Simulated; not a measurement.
# Zone-centre vibrations of LiCl

LiCl in the cubic space group Fm3̄m; a = 5.130 Å. Zone-centre modes computed with PBE by linear response. Each line is drawn with a width of 10 cm⁻¹, chosen for the plot; the lines are those of transverse modes, and the longitudinal ones of polar modes lie higher.

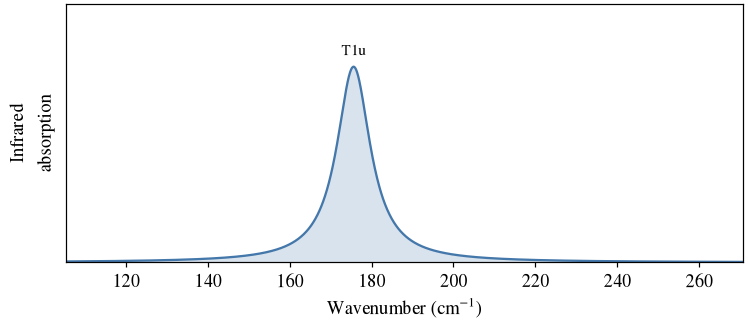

With two atoms in the primitive cell there are 3 optical modes. The two transverse ones lie at 175.6 cm⁻¹; the longitudinal one is lifted by its electric field. The vibrations raise the dielectric constant from 2.96 (electrons alone) to 14.40. By the Lyddane–Sachs–Teller relation the longitudinal partner of the single infrared mode then lies at 387 cm⁻¹.

The run (DFPT phonons, PBE, LiCl, 2 atoms, k-mesh 8×8×8, cutoff 420 eV) took 1.9 s on 4 threads of Arm Neoverse V2, shared host.
